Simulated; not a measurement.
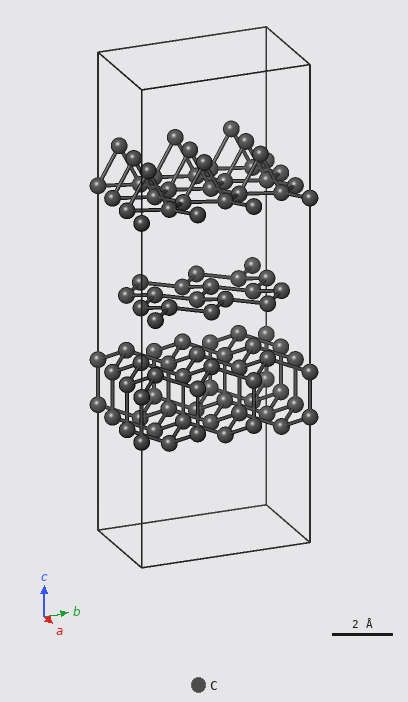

The structure as given in the input (ball-and-stick view of the 3 × 3 repeat of the cell, with the vacuum cut short, seen slightly off an axis). An atom can appear more than once, as a periodic image.

## Run report: C, geometry relaxation (part 1 of 4)

System: C (slab, 9 atoms in the cell).
Method: DFT PBEsol, scalar-relativistic, plane waves, PAW, spin-polarised.

The structure derives from an entry of the Crystallography Open Database. The input holds or restrains some coordinates. Forces given for the steps count only the free coordinates. It belongs to a series of runs on one base structure; here: C put at a bridge C-C site. Figures and captions count atoms from 1; the log counts them from 0 in places.

**The input**
```yaml
crystal:
  lattice:
    - [2.5129226041, 0.0, 0.0]
    - [-1.2564613021, 2.1762548129, 0.0]
    - [0.0, 0.0, 25.6683263218]
  atoms:
    - { symbol: C, position: [0.3333333333, 0.6666666667, 0.3311474185] }
    - { symbol: C, position: [0.0, 0.0, 0.3511311203] }
    - { symbol: C, position: [0.0, 0.0, 0.4110822257] }
    - { symbol: C, position: [0.6666666667, 0.3333333333, 0.4310659274] }
    - { symbol: C, position: [0.6666666667, 0.3333333333, 0.5040226029] }
    - { symbol: C, position: [0.3333333333, 0.6666666667, 0.5121056337] }
    - { symbol: C, position: [0.3333333333, 0.6666666667, 0.6426731577] }
    - { symbol: C, position: [0.0, 0.0, 0.6427583019] }
    - { symbol: C, position: [0.1666666667, 0.3333333333, 0.6949627185], spin: 2.0 }
basis:
  ecutwfc: 420
kpoints:
  mp_grid: { grid: [12, 12, 1] }
hamiltonian:
  xc: pbesol
scf:
  occupations: { method: gaussian, width: 0.05 }
output:
  forces: true
  eigenvalues: true
  populations: true
  write_density: true
  write_potential: true
  elf: true
  volumetric_format: npy
magnetization:
  spin_polarized: true
relax:
  adjacent_minimum: "off"
  f_tol: 0.03
  max_steps: 70
  constraints: [{ sites: [0, 1, 2, 3] }]
efield:
  axis: 3
  dipole_correction: true
  ramp_width: 0.04
```

Hardware: 2 threads of Intel Xeon @ 2.90GHz (Ice Lake), 16 GiB of memory available, shared host.

Run as:
```bash
dft run input.yaml --threads 2 --pin off --max-ram 5120MiB --backend cpu --events-out ev --progress --plain --runs-dir out
```

**Log**
```
Engine: dft, x86_64-unknown-linux-gnu
Pseudopotentials: kind: paw
Pseudopotential: C, paw, valence charge 4, recommended cutoff 420 eV (normal), C.paw
Functional definition: PBEsol
  exchange = pbesol_x
  correlation = pbesol_c
Crystal: 9 atoms, lattice volume = 140.374 Å³
Basis set: ecut = 420 eV, 2755 PW (Γ), exchange–correlation on 36×36×360 points (8 copies of the dense FFT grid, shifted against one another)
Bands: 28, of which v1, the nominal top of the filled ones, is band 18 counted from 1 (17 counted from 0)
Symmetry: 2 space group operations
k-points: 43 of 144 (time reversal used)
Non-local potential: C, projectors of the file, l = 0: 2, l = 1: 2, l = 2: 1
PAW form: soft (Blöchl's): semilocal exchange-correlation on the pseudo side does not see the compensation charge
PAW frozen core: C, regenerated for the run's functional, and the local potential with it (the file was generated under x = pbe(κ = 0.804, μ = 0.2195149727645171), c = pbe(β = 0.06672455060314922))
PAW one-centre angular grid: C, 110 points (default); XC on 64 Gauss nodes
Initial density: superposition of atomic densities (neutral atoms: chi_scale 0, normalization atom)
Starting moments: Σ|m| = 2 μB on 1 of 9 sites
Initial wavefunctions: pseudopotential atomic-orbital guess
Functional: x = pbesol(κ = 0.804, μ = 0.12345679012345678), c = pbesol(β = 0.046)
SCF iter   1: F=—  HF=-2211.675923 eV  |F-HF|=—  |Δ(HF+E_count)|=         —  Δρ=4.43e-2 (↑4.43e-2 ↓4.38e-2)  dr2=1.47e1  dr2_m=3.26e-1  M=0.939 μB ∫|m|=1.015 μB  β_m=0.30  ethr=3.10e-3  p=0.000 e·Å  D=1.67e-7 V/Å  ΔV_dip=-0.00 eV  dr2_dipole=2.94e0  V_vac-E_F(+/−)=8.18/8.18 eV  ⟨swp⟩=8.8  Hψ=14911  notcnv=0  defer=58
efield: sawtooth ramp at fractional position 0.9931 (placed from the atoms, in the widest stretch of the axis that holds none; the zero of the levels goes with the place), width 0.0400; the density the first Hamiltonian is built on has a dipole p = 0.000 e·Å; the dipole correction subtracts the counter field D = 1.67e-7 V/Å, which shifts the + side's vacuum level by -0.00 eV against the − side's; the planar-averaged density in the ramp window peaks in size at 2.2e-7 e/Å³
preconditioner: auto → LDOS  [metal: Δε(μ)=0.014 eV  Ē_g=15.606 eV  σ=0.050 eV  W_gap=0.15  n_scr=16 (ndim 8)  ℏωp=18.8 eV  f_vac=0.505  D(μ)=2.93/eV (n_scr^D=14)]
spin=Collinear: LDOS preconditioning applied to the charge; magnetization (m = ρ↑ − ρ↓) channel mixes plain (no charge-response kernel on spin).
SCF iter   2: F=—  HF=-2210.388367 eV  |F-HF|=—  |Δ(HF+E_count)|=    1.29e0  Δρ=3.05e-2 (↑2.90e-2 ↓3.05e-2)  dr2=3.64e0  dr2_m=2.41e-1  M=0.802 μB ∫|m|=0.848 μB  β_m=0.30  ethr=3.10e-3  p=-0.003 e·Å  D=-3.78e-3 V/Å  ΔV_dip=0.10 eV  dr2_dipole=9.40e-2  V_vac-E_F(+/−)=7.92/7.82 eV  ⟨swp⟩=3.2  Hψ=5088  notcnv=0  defer=407  κ⁻¹=1.0e0(r=1)
SCF iter   3: F=—  HF=-2209.893700 eV  |F-HF|=—  |Δ(HF+E_count)|=   4.95e-1  Δρ=2.14e-2 (↑1.98e-2 ↓2.14e-2)  dr2=1.82e0  dr2_m=1.67e-1  M=0.713 μB ∫|m|=0.766 μB  β_m=0.30  ethr=3.10e-3  p=-0.006 e·Å  D=-8.08e-3 V/Å  ΔV_dip=0.21 eV  dr2_dipole=3.46e-1  V_vac-E_F(+/−)=7.78/7.57 eV  ⟨swp⟩=3.2  Hψ=3965  notcnv=0  defer=407  κ⁻¹=2.3e-2(r=2)
SCF iter   4: F=—  HF=-2209.610832 eV  |F-HF|=—  |Δ(HF+E_count)|=   2.83e-1  Δρ=1.22e-2 (↑1.22e-2 ↓9.88e-3)  dr2=8.81e-1  dr2_m=1.21e-1  M=0.597 μB ∫|m|=0.685 μB  β_m=0.30  ethr=3.10e-3  p=-0.019 e·Å  D=-2.39e-2 V/Å  ΔV_dip=0.61 eV  dr2_dipole=3.67e-1  V_vac-E_F(+/−)=7.61/6.99 eV  ⟨swp⟩=3.0  Hψ=4872  notcnv=0  defer=420  κ⁻¹=2.8e-4(r=3)
SCF iter   5: F=—  HF=-2209.656884 eV  |F-HF|=—  |Δ(HF+E_count)|=   4.61e-2  Δρ=9.15e-3 (↑9.15e-3 ↓8.57e-3)  dr2=1.24e-1  dr2_m=8.14e-2  M=0.541 μB ∫|m|=0.641 μB  β_m=0.30  ethr=2.45e-3  p=-0.022 e·Å  D=-2.82e-2 V/Å  ΔV_dip=0.72 eV  dr2_dipole=1.09e-2  V_vac-E_F(+/−)=7.64/6.92 eV  ⟨swp⟩=1.2  Hψ=2200  notcnv=0  defer=404  κ⁻¹=2.7e-4(r=4)
SCF iter   6: F=—  HF=-2209.691966 eV  |F-HF|=—  |Δ(HF+E_count)|=   3.51e-2  Δρ=6.96e-3 (↑6.68e-3 ↓6.96e-3)  dr2=3.93e-2  dr2_m=5.62e-2  M=0.476 μB ∫|m|=0.615 μB  β_m=0.30  ethr=3.44e-4  p=-0.034 e·Å  D=-4.33e-2 V/Å  ΔV_dip=1.11 eV  dr2_dipole=7.90e-3  V_vac-E_F(+/−)=7.69/6.58 eV  ⟨swp⟩=2.8  Hψ=4224  notcnv=0  defer=413  κ⁻¹=2.8e-5(r=5)
SCF iter   7: F=—  HF=-2209.721757 eV  |F-HF|=—  |Δ(HF+E_count)|=   2.98e-2  Δρ=6.21e-3 (↑6.21e-3 ↓6.17e-3)  dr2=7.51e-2  dr2_m=4.74e-2  M=0.387 μB ∫|m|=0.578 μB  β_m=0.30  ethr=1.09e-4  p=-0.035 e·Å  D=-4.56e-2 V/Å  ΔV_dip=1.17 eV  dr2_dipole=4.14e-2  V_vac-E_F(+/−)=7.67/6.50 eV  ⟨swp⟩=1.6  Hψ=2498  notcnv=0  defer=419  κ⁻¹=1.7e-5(r=6)
SCF iter   8: F=—  HF=-2209.745870 eV  |F-HF|=—  |Δ(HF+E_count)|=   2.41e-2  Δρ=5.98e-3 (↑5.85e-3 ↓5.98e-3)  dr2=1.18e-2  dr2_m=4.43e-2  M=0.285 μB ∫|m|=0.572 μB  β_m=0.30  ethr=1.09e-4  p=-0.040 e·Å  D=-5.15e-2 V/Å  ΔV_dip=1.32 eV  dr2_dipole=4.49e-3  V_vac-E_F(+/−)=7.69/6.37 eV  ⟨swp⟩=1.7  Hψ=2327  notcnv=0  defer=419  κ⁻¹=1.5e-5(r=7)
SCF iter   9: F=—  HF=-2209.768152 eV  |F-HF|=—  |Δ(HF+E_count)|=   2.23e-2  Δρ=6.00e-3 (↑5.69e-3 ↓6.00e-3)  dr2=2.09e-3  dr2_m=4.38e-2  M=0.189 μB ∫|m|=0.590 μB  β_m=0.30  ethr=3.27e-5  p=-0.042 e·Å  D=-5.40e-2 V/Å  ΔV_dip=1.39 eV  dr2_dipole=6.42e-4  V_vac-E_F(+/−)=7.70/6.31 eV  ⟨swp⟩=2.0  Hψ=2955  notcnv=0  defer=419  κ⁻¹=6.1e-6(r=8)
SCF iter  10: F=—  HF=-2209.790386 eV  |F-HF|=—  |Δ(HF+E_count)|=   2.22e-2  Δρ=5.84e-3 (↑5.52e-3 ↓5.84e-3)  dr2=2.31e-3  dr2_m=4.14e-2  M=0.119 μB ∫|m|=0.648 μB  β_m=0.30  ethr=5.80e-6  p=-0.043 e·Å  D=-5.51e-2 V/Å  ΔV_dip=1.42 eV  dr2_dipole=1.03e-3  V_vac-E_F(+/−)=7.71/6.29 eV  ⟨swp⟩=2.1  Hψ=3771  notcnv=0  defer=414  κ⁻¹=9.5e-6(r=8)
SCF iter  11: F=—  HF=-2209.811677 eV  |F-HF|=—  |Δ(HF+E_count)|=   2.13e-2  Δρ=5.76e-3 (↑5.09e-3 ↓5.76e-3)  dr2=5.41e-3  dr2_m=3.77e-2  M=0.081 μB ∫|m|=0.734 μB  β_m=0.40  ethr=5.80e-6  p=-0.043 e·Å  D=-5.57e-2 V/Å  ΔV_dip=1.43 eV  dr2_dipole=6.04e-4  V_vac-E_F(+/−)=7.72/6.29 eV  ⟨swp⟩=2.3  Hψ=3685  notcnv=0  defer=414
Mixer restart at iter 11: flushing history
spin-set hold released at iteration 11 (site moments contracting): the magnetisation degrees of freedom join the quasi-Newton model from the next iteration; the mixer history was flushed
SCF iter  12: F=—  HF=-2209.837507 eV  |F-HF|=—  |Δ(HF+E_count)|=   2.58e-2  Δρ=5.55e-3 (↑4.71e-3 ↓5.55e-3)  dr2=6.79e-3  dr2_m=3.38e-2  M=0.062 μB ∫|m|=0.849 μB  β_m=0.65  ethr=5.80e-6  p=-0.044 e·Å  D=-5.72e-2 V/Å  ΔV_dip=1.47 eV  dr2_dipole=1.62e-4  V_vac-E_F(+/−)=7.76/6.30 eV  ⟨swp⟩=2.5  Hψ=3710  notcnv=0  defer=416
density mixer auto → msr1: a metal under ldos (density of states about μ 1.20 of a free-electron gas's, 16 screened modes)
SCF iter  13: F=—  HF=-2209.880644 eV  |F-HF|=—  |Δ(HF+E_count)|=   4.31e-2  Δρ=5.04e-3 (↑4.63e-3 ↓5.04e-3)  dr2=2.36e-3  dr2_m=2.99e-2  M=0.024 μB ∫|m|=1.022 μB  β_m=0.82  ethr=5.80e-6  p=-0.046 e·Å  D=-5.99e-2 V/Å  ΔV_dip=1.54 eV  dr2_dipole=3.28e-4  V_vac-E_F(+/−)=7.79/6.26 eV  ⟨swp⟩=3.3  Hψ=4919  notcnv=0  defer=414
SCF iter  14: F=—  HF=-2209.944198 eV  |F-HF|=—  |Δ(HF+E_count)|=   6.36e-2  Δρ=4.71e-3 (↑4.11e-3 ↓4.71e-3)  dr2=1.19e-2  dr2_m=2.40e-2  M=0.084 μB ∫|m|=1.329 μB  β_m=0.91  ethr=5.80e-6  p=-0.051 e·Å  D=-6.53e-2 V/Å  ΔV_dip=1.67 eV  dr2_dipole=8.37e-5  V_vac-E_F(+/−)=7.82/6.14 eV  ⟨swp⟩=3.2  Hψ=5483  notcnv=0  defer=432
SCF iter  15: F=—  HF=-2209.978321 eV  |F-HF|=—  |Δ(HF+E_count)|=   3.41e-2  Δρ=3.26e-3 (↑2.63e-3 ↓3.26e-3)  dr2=1.74e-2  dr2_m=1.05e-2  M=0.092 μB ∫|m|=1.467 μB  β_m=0.87  ethr=5.80e-6  p=-0.056 e·Å  D=-7.22e-2 V/Å  ΔV_dip=1.85 eV  dr2_dipole=5.03e-3  V_vac-E_F(+/−)=7.88/6.03 eV  ⟨swp⟩=3.3  Hψ=5221  notcnv=0  defer=443
SCF iter  16: F=—  HF=-2210.015355 eV  |F-HF|=—  |Δ(HF+E_count)|=   3.70e-2  Δρ=4.06e-3 (↑4.06e-3 ↓2.50e-3)  dr2=7.18e-1  dr2_m=3.51e-3  M=-0.040 μB ∫|m|=1.523 μB  β_m=0.23  ethr=5.80e-6  p=-0.053 e·Å  D=-6.85e-2 V/Å  ΔV_dip=1.76 eV  dr2_dipole=2.61e-1  V_vac-E_F(+/−)=7.83/6.07 eV  ⟨swp⟩=3.6  Hψ=5995  notcnv=0  defer=440  recentre
SCF iter  17: F=—  HF=-2209.993523 eV  |F-HF|=—  |Δ(HF+E_count)|=   2.18e-2  Δρ=1.42e-3 (↑1.09e-3 ↓1.42e-3)  dr2=3.76e-3  dr2_m=1.85e-3  M=0.088 μB ∫|m|=1.572 μB  β_m=0.60  ethr=5.80e-6  p=-0.058 e·Å  D=-7.48e-2 V/Å  ΔV_dip=1.92 eV  dr2_dipole=8.40e-4  V_vac-E_F(+/−)=7.90/5.98 eV  ⟨swp⟩=3.2  Hψ=5594  notcnv=0  defer=451
SCF iter  18: F=—  HF=-2209.995850 eV  |F-HF|=—  |Δ(HF+E_count)|=   2.33e-3  Δρ=7.10e-4 (↑6.51e-4 ↓7.10e-4)  dr2=5.55e-4  dr2_m=5.61e-4  M=0.068 μB ∫|m|=1.644 μB  β_m=0.63  ethr=5.80e-6  p=-0.059 e·Å  D=-7.58e-2 V/Å  ΔV_dip=1.94 eV  dr2_dipole=1.36e-4  V_vac-E_F(+/−)=7.89/5.95 eV  ⟨swp⟩=3.2  Hψ=4558  notcnv=0  defer=451
SCF iter  19: F=—  HF=-2209.996659 eV  |F-HF|=—  |Δ(HF+E_count)|=   8.09e-4  Δρ=3.33e-4 (↑2.91e-4 ↓3.33e-4)  dr2=3.71e-4  dr2_m=1.05e-4  M=0.063 μB ∫|m|=1.621 μB  β_m=0.66  ethr=1.54e-6  p=-0.058 e·Å  D=-7.54e-2 V/Å  ΔV_dip=1.94 eV  dr2_dipole=1.58e-4  V_vac-E_F(+/−)=7.89/5.96 eV  ⟨swp⟩=2.6  Hψ=4116  notcnv=0  defer=451
SCF iter  20: F=—  HF=-2209.996761 eV  |F-HF|=—  |Δ(HF+E_count)|=   1.03e-4  Δρ=2.26e-4 (↑1.87e-4 ↓2.26e-4)  dr2=1.77e-4  dr2_m=4.44e-5  M=0.055 μB ∫|m|=1.610 μB  β_m=0.65  ethr=1.03e-6  p=-0.059 e·Å  D=-7.58e-2 V/Å  ΔV_dip=1.95 eV  dr2_dipole=2.52e-7  V_vac-E_F(+/−)=7.89/5.95 eV  ⟨swp⟩=2.1  Hψ=3022  notcnv=0  defer=451
SCF iter  21: F=—  HF=-2209.996725 eV  |F-HF|=—  |Δ(HF+E_count)|=   3.64e-5  Δρ=2.09e-4 (↑2.03e-4 ↓2.09e-4)  dr2=4.57e-5  dr2_m=5.15e-5  M=0.050 μB ∫|m|=1.596 μB  β_m=0.60  ethr=4.91e-7  p=-0.059 e·Å  D=-7.57e-2 V/Å  ΔV_dip=1.94 eV  dr2_dipole=7.28e-6  V_vac-E_F(+/−)=7.90/5.95 eV  ⟨swp⟩=2.1  Hψ=3423  notcnv=0  defer=451
SCF iter  22: F=—  HF=-2209.996805 eV  |F-HF|=—  |Δ(HF+E_count)|=   7.97e-5  Δρ=6.69e-5 (↑4.84e-5 ↓6.69e-5)  dr2=1.78e-5  dr2_m=4.09e-6  M=0.047 μB ∫|m|=1.602 μB  β_m=0.71  ethr=6.25e-8  p=-0.059 e·Å  D=-7.58e-2 V/Å  ΔV_dip=1.95 eV  dr2_dipole=1.04e-5  V_vac-E_F(+/−)=7.90/5.95 eV  ⟨swp⟩=25.1  Hψ=31371  notcnv=0
SCF iter  23: F=—  HF=-2209.996814 eV  |F-HF|=—  |Δ(HF+E_count)|=   8.78e-6  Δρ=4.89e-5 (↑4.35e-5 ↓4.89e-5)  dr2=2.42e-5  dr2_m=2.16e-6  M=0.042 μB ∫|m|=1.597 μB  β_m=0.72  ethr=4.96e-8  p=-0.059 e·Å  D=-7.62e-2 V/Å  ΔV_dip=1.96 eV  dr2_dipole=3.90e-8  V_vac-E_F(+/−)=7.90/5.94 eV  ⟨swp⟩=16.8  Hψ=23399  notcnv=0
SCF iter  24: F=—  HF=-2209.996821 eV  |F-HF|=—  |Δ(HF+E_count)|=   7.11e-6  Δρ=6.03e-5 (↑6.03e-5 ↓3.82e-5)  dr2=9.36e-5  dr2_m=1.60e-6  M=0.039 μB ∫|m|=1.593 μB  β_m=0.55  ethr=4.96e-8  p=-0.059 e·Å  D=-7.58e-2 V/Å  ΔV_dip=1.95 eV  dr2_dipole=3.24e-5  V_vac-E_F(+/−)=7.90/5.95 eV  ⟨swp⟩=2.3  Hψ=3214  notcnv=0  recentre
SCF iter  25: F=—  HF=-2209.996817 eV  |F-HF|=—  |Δ(HF+E_count)|=   3.58e-6  Δρ=3.11e-5 (↑2.98e-5 ↓3.11e-5)  dr2=4.42e-6  dr2_m=7.24e-7  M=0.038 μB ∫|m|=1.593 μB  β_m=0.48  ethr=4.96e-8  p=-0.059 e·Å  D=-7.62e-2 V/Å  ΔV_dip=1.96 eV  dr2_dipole=1.00e-7  V_vac-E_F(+/−)=7.90/5.94 eV  ⟨swp⟩=14.7  Hψ=22270  notcnv=0
SCF iter  26: F=-2209.996819 eV  HF=-2209.996819 eV  |F-HF|=8.49e-8  |Δ(HF+E_count)|=   1.57e-6  Δρ=1.40e-5 (↑1.32e-5 ↓1.40e-5)  dr2=3.85e-7  dr2_m=2.03e-7  M=0.035 μB ∫|m|=1.589 μB  ethr=1.23e-8  p=-0.059 e·Å  D=-7.63e-2 V/Å  ΔV_dip=1.96 eV  dr2_dipole=2.05e-8  V_vac-E_F(+/−)=7.90/5.94 eV  ⟨swp⟩=15.5  Hψ=22504  notcnv=0
SCF 1 converged in 26 iterations: F = -2209.996819 eV  dr2 = 3.85e-7
  greatest PAW one-centre occupation: 0.735 electrons in one spin orbital (limit 2), on the C atom at site 8 (counted from 0), in its partial waves of l = 0
relax step   1: F+E_penalty+E_count = -2209.99681856 eV  Δ(F+E_penalty+E_count) = +0.000e0 eV  max|allowed force component| = 3.510e0 eV/Å  Δτ_max = 0.0000 Å  (26 SCF iters, dr2 threshold 2.25e-5 eV, accepted)
Initial density: handed on by an earlier stage of this run
Starting moments: Σ|m| = 2 μB on 1 of 9 sites; this step starts from the density that it was given
Initial wavefunctions: those handed on with the density
iter 1 solved again at ethr=3.96e-4 eV; its pass at ethr=3.10e-3 eV (dr2=1.43e-1 eV) is discarded
```

The PBEsol relaxation behind this (9 atoms in its input) needed 12 min of wall time on 2 threads of Intel Xeon Platinum 8375C (Ice Lake). The machine was shared with other jobs. The program was a development build.
